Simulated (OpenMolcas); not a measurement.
## Multiconfigurational calculation for Fe⁺

- system: Fe⁺.
- method: state-averaged XMS-CASPT2, IPEA shift 0, imaginary shift 0.1 hartree, closed shells 3s 3p correlated, active space 7 electrons in the shell 3d, basis ANO-R3, X2C scalar Hamiltonian, spin-orbit coupling by RASSI with atomic mean-field integrals (OpenMolcas)

### Results in brief

- outcome: converged
- lowest level: 3d⁷ ⁴F₉/₂
- first excited level: 3d⁷ ⁴F₇/₂, 571 cm⁻¹
- energy of the lowest spin-free term: −1271.76844 hartree
- energy of the lowest spin-orbit level: −1271.77108 hartree
- CASPT2 correlation energy: −0.7132 hartree
- largest spread among components of a term: 67.4 cm⁻¹
- lowest reference weight: 0.889
- hardware: 1 CPU thread, shared host
- wall time: 9.1 s

### Notes

The components of ²F, which symmetry makes degenerate, are split by 67 cm⁻¹ in CASPT2, and those of 2 more by over 50 cm⁻¹. This is an artefact; the levels of such states rest on averages and are uncertain by about as much. To bear in mind: listed ground configuration lies outside the active space; only configurations of the active space are included.

### Input
```
&GATEWAY
Coord
1

Fe 0.0 0.0 0.0
Basis=ANO-R3
Group=XYZ
NoMove
AngMom=0.0 0.0 0.0
AMFI
&SEWARD
&RASSCF
FileOrb=start.orb
Symmetry=1
Spin=4
nActEl=7 0 0
Inactive=3 6
Ras2=5 0
CIRoot=10 10 1
SDav=10
CIMx=300
Iter=120 100
PrWF=0.3
OrbListing=Nothing
MaxOrb=0
Atom
>>> COPY $Project.JobIph JOB001
&RASSCF
FileOrb=start.orb
Symmetry=1
Spin=2
nActEl=7 0 0
Inactive=3 6
Ras2=5 0
CIRoot=40 40 1
SDav=40
CIMx=300
Iter=120 100
PrWF=0.3
OrbListing=Nothing
MaxOrb=0
Atom
>>> COPY $Project.JobIph JOB002
&RASSI
NrOfJobIphs=2 10 40
1 2 3 4 5 6 7 8 9 10
1 2 3 4 5 6 7 8 9 10 11 12 13 14 15 16 17 18 19 20 21 22 23 24 25 26 27
28 29 30 31 32 33 34 35 36 37 38 39 40
IphNames
JOB001
JOB002
EJob
SpinOrbit
DIPRint=1.0
SOCoupling=1000.0
Subsets=2
MEES
Property=10
'ANGMOM' 1 'ANGMOM' 2 'ANGMOM' 3 'MLTPL  1' 1 'MLTPL  1' 2 'MLTPL  1' 3
'AMFI' 1 'AMFI' 2 'AMFI' 3 'MLTPL  2' 6
SOProperty=3
'ANGMOM' 1 'ANGMOM' 2 'ANGMOM' 3
>>> COPY JOB001 $Project.JobIph
&CASPT2
XMultistate=10 1 2 3 4 5 6 7 8 9 10
Frozen=2 3
IPEA=0.0
Imaginary=0.1
MaxIter=60
WThr=0.0 0.3 0.05
PrWF=0.5
NoMix
>>> COPY JOB002 $Project.JobIph
&CASPT2
XMultistate=40 1 2 3 4 5 6 7 8 9 10 11 12 13 14 15 16 17 18 19 20 21 22
23 24 25 26 27 28 29 30 31 32 33 34 35 36 37 38 39 40
Frozen=2 3
IPEA=0.0
Imaginary=0.1
MaxIter=60
WThr=0.0 0.3 0.05
PrWF=0.5
NoMix
```

The file start.orb holds starting orbitals from an earlier step. A driver script formed the levels outside the program, from RASSI's spin-orbit matrix and the CASPT2 energies (for multi-state variants, the effective Hamiltonian), averaged over the components of each term or state. The log and the time are those of the CASPT2 step.

### The program's output (extracts)
```
--- CASPT2 ---
Orbital specifications:
      -----------------------

      Symmetry species                           1   2
                                                ag  au
      Frozen orbitals                            2   3
      Inactive orbitals                          1   3
      Active orbitals                            5   0
      Secondary orbitals                        42  41
      Deleted orbitals                           0   0
      Number of basis functions                 50  47
Type of calculation                        XMS-CASPT2
      Fock operator                              state-average
      IPEA shift                                 0.00
      Real shift                                 0.00
      Imaginary shift                            0.10
      The input orbitals will be transformed to quasi-canonical
      The input states will be rotated to diagonalize the Fock operator
Reference energy:       -1271.0552715785
      E2 (Non-variational):      -0.7131883849
      Shift correction:          -0.0004949131
      E2 (Variational):          -0.7136832980
      Total energy:           -1271.7689548766
      Residual norm:              0.0000005638
      Reference weight:           0.89390
      Contributions to the CASPT2 correlation energy
      Active & Virtual Only:         -0.2523706994
      One Inactive Excited:          -0.3248627274
      Two Inactive Excited:          -0.1359549581
Reference energy:       -1271.0552715785
      E2 (Non-variational):      -0.7153738088
      Shift correction:          -0.0005095756
      E2 (Variational):          -0.7158833843
      Total energy:           -1271.7711549629
      Residual norm:              0.0000008543
      Reference weight:           0.89316
      Contributions to the CASPT2 correlation energy
      Active & Virtual Only:         -0.2542757214
      One Inactive Excited:          -0.3243971787
      Two Inactive Excited:          -0.1367009086
::    XMS-CASPT2 Root  1     Total energy:  -1271.76854941
::    XMS-CASPT2 Root  2     Total energy:  -1271.76850478
::    XMS-CASPT2 Root  3     Total energy:  -1271.76849061
::    XMS-CASPT2 Root  4     Total energy:  -1271.76842139
::    XMS-CASPT2 Root  5     Total energy:  -1271.76841309
::    XMS-CASPT2 Root  6     Total energy:  -1271.76835122
::    XMS-CASPT2 Root  7     Total energy:  -1271.76834346
::    XMS-CASPT2 Root  8     Total energy:  -1271.71402908
::    XMS-CASPT2 Root  9     Total energy:  -1271.71398182
::    XMS-CASPT2 Root 10     Total energy:  -1271.71389699
--- CASPT2 ---
Orbital specifications:
      -----------------------

      Symmetry species                           1   2
                                                ag  au
      Frozen orbitals                            2   3
      Inactive orbitals                          1   3
      Active orbitals                            5   0
      Secondary orbitals                        42  41
      Deleted orbitals                           0   0
      Number of basis functions                 50  47
Type of calculation                        XMS-CASPT2
      Fock operator                              state-average
      IPEA shift                                 0.00
      Real shift                                 0.00
      Imaginary shift                            0.10
      The input orbitals will be transformed to quasi-canonical
      The input states will be rotated to diagonalize the Fock operator
Reference energy:       -1270.9829484642
      E2 (Non-variational):      -0.7448969140
      Shift correction:          -0.0005325943
      E2 (Variational):          -0.7454295083
      Total energy:           -1271.7283779725
      Residual norm:              0.0000006573
      Reference weight:           0.88860
      Contributions to the CASPT2 correlation energy
      Active & Virtual Only:         -0.2768555926
      One Inactive Excited:          -0.3222878158
      Two Inactive Excited:          -0.1457535056
Reference energy:       -1270.9829484642
      E2 (Non-variational):      -0.7336623701
      Shift correction:          -0.0004944437
      E2 (Variational):          -0.7341568138
      Total energy:           -1271.7171052780
      Residual norm:              0.0000003996
      Reference weight:           0.89107
      Contributions to the CASPT2 correlation energy
      Active & Virtual Only:         -0.2667866082
      One Inactive Excited:          -0.3279682943
      Two Inactive Excited:          -0.1389074677
::    XMS-CASPT2 Root  1     Total energy:  -1271.70814415
::    XMS-CASPT2 Root  2     Total energy:  -1271.70812253
::    XMS-CASPT2 Root  3     Total energy:  -1271.70809629
::    XMS-CASPT2 Root  4     Total energy:  -1271.70808640
::    XMS-CASPT2 Root  5     Total energy:  -1271.70806736
::    XMS-CASPT2 Root  6     Total energy:  -1271.70803783
::    XMS-CASPT2 Root  7     Total energy:  -1271.70800552
::    XMS-CASPT2 Root  8     Total energy:  -1271.70799405
::    XMS-CASPT2 Root  9     Total energy:  -1271.70797108
::    XMS-CASPT2 Root 10     Total energy:  -1271.69712932
::    XMS-CASPT2 Root 11     Total energy:  -1271.69710001
::    XMS-CASPT2 Root 12     Total energy:  -1271.69704535
::    XMS-CASPT2 Root 13     Total energy:  -1271.68650829
::    XMS-CASPT2 Root 14     Total energy:  -1271.68648465
::    XMS-CASPT2 Root 15     Total energy:  -1271.68645801
::    XMS-CASPT2 Root 16     Total energy:  -1271.68643368
::    XMS-CASPT2 Root 17     Total energy:  -1271.68641596
::    XMS-CASPT2 Root 18     Total energy:  -1271.68639629
::    XMS-CASPT2 Root 19     Total energy:  -1271.68638565
::    XMS-CASPT2 Root 20     Total energy:  -1271.68636728
::    XMS-CASPT2 Root 21     Total energy:  -1271.68635320
::    XMS-CASPT2 Root 22     Total energy:  -1271.68634151
::    XMS-CASPT2 Root 23     Total energy:  -1271.68632669
::    XMS-CASPT2 Root 24     Total energy:  -1271.68630658
::    XMS-CASPT2 Root 25     Total energy:  -1271.68629194
::    XMS-CASPT2 Root 26     Total energy:  -1271.68625816
::    XMS-CASPT2 Root 27     Total energy:  -1271.68623298
::    XMS-CASPT2 Root 28     Total energy:  -1271.68621919
::    XMS-CASPT2 Root 29     Total energy:  -1271.63395172
::    XMS-CASPT2 Root 30     Total energy:  -1271.63389830
```

### Spin-orbit levels, grouped by J and assigned (the lowest 15)

| Configuration | Level | E (cm⁻¹) | LS purity (%) | Landé g |
| --- | --- | --- | --- | --- |
| 3d⁷ | ⁴F₉/₂ | 0 | 100 | 1.334 |
| 3d⁷ | ⁴F₇/₂ | 571 | 100 | 1.238 |
| 3d⁷ | ⁴F₅/₂ | 993 | 100 | 1.029 |
| 3d⁷ | ⁴F₃/₂ | 1,284 | 100 | 0.399 |
| 3d⁷ | ⁴P₅/₂ | 12,330 | 100 | 1.600 |
| 3d⁷ | ⁴P₃/₂ | 12,510 | 96 | 1.719 |
| 3d⁷ | ⁴P₁/₂ | 12,780 | 98 | 2.640 |
| 3d⁷ | ²G₉/₂ | 13,570 | 99 | 1.109 |
| 3d⁷ | ²G₇/₂ | 14,100 | 100 | 0.889 |
| 3d⁷ | ²P₃/₂ | 16,060 | 90 | 1.314 |
| 3d⁷ | ²P₁/₂ | 16,540 | 98 | 0.696 |
| 3d⁷ | ²D₅/₂ | 18,380 | 100 | 1.201 |
| 3d⁷ | ²H₁₁/₂ | 18,410 | 100 | 1.091 |
| 3d⁷ | ²H₉/₂ | 18,880 | 99 | 0.911 |
| 3d⁷ | ²D₃/₂ | 19,160 | 93 | 0.834 |

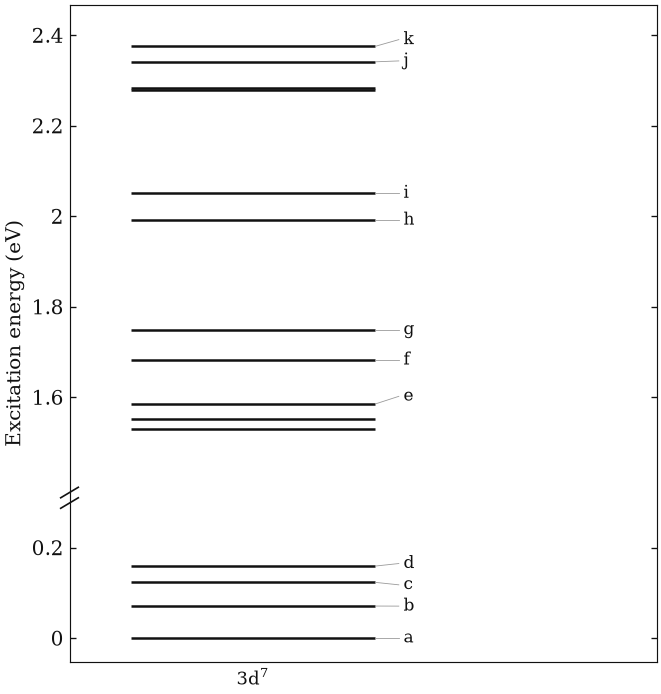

Figure 1. The lowest computed levels of Fe⁺ (iron, Z = 26), 11 of them lettered. a: 3d⁷ ⁴F₉/₂ at 0; b: 3d⁷ ⁴F₇/₂ at 0.0708 eV; c: 3d⁷ ⁴F₅/₂ at 0.123 eV; d: 3d⁷ ⁴F₃/₂ at 0.159 eV; e: 3d⁷ ⁴P₁/₂ at 1.59 eV; f: 3d⁷ ²G₉/₂ at 1.68 eV; g: 3d⁷ ²G₇/₂ at 1.75 eV; h: 3d⁷ ²P₃/₂ at 1.99 eV; i: 3d⁷ ²P₁/₂ at 2.05 eV; j: 3d⁷ ²H₉/₂ at 2.34 eV; k: 3d⁷ ²D₃/₂ at 2.38 eV.

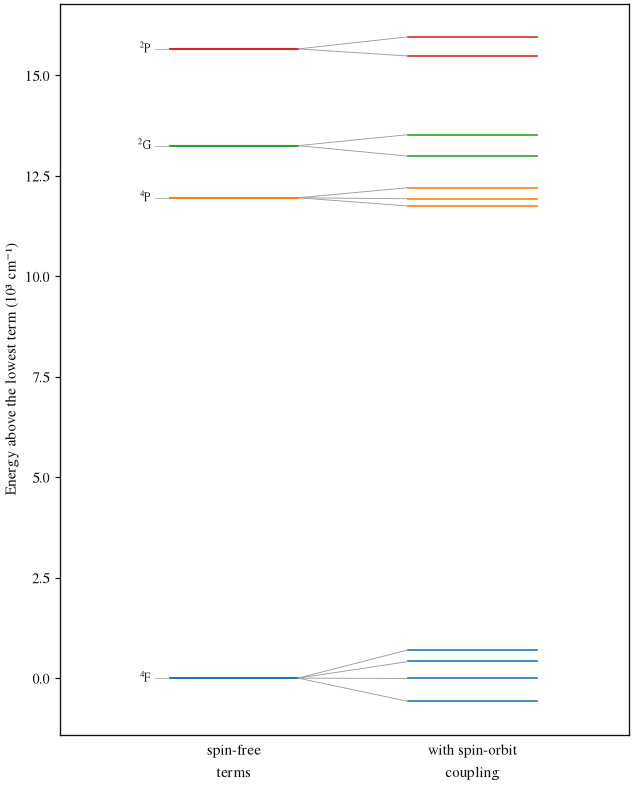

Figure 2. Terms of Fe⁺ without and with spin-orbit coupling; the J values are left off. ⁴F (at 0) splits over 1,280 cm⁻¹ into J = 9/2, 7/2, 5/2, 3/2 from the bottom up (inverted); ⁴P (at 12,000 cm⁻¹) splits over 455 cm⁻¹ into J = 5/2, 3/2, 1/2 from the bottom up (inverted); ²G (at 13,300 cm⁻¹) splits over 537 cm⁻¹ into J = 9/2, 7/2 from the bottom up (inverted); ²P (at 15,700 cm⁻¹) splits over 479 cm⁻¹ into J = 3/2, 1/2 from the bottom up (inverted). The ground level lies 579 cm⁻¹ below the lowest term.
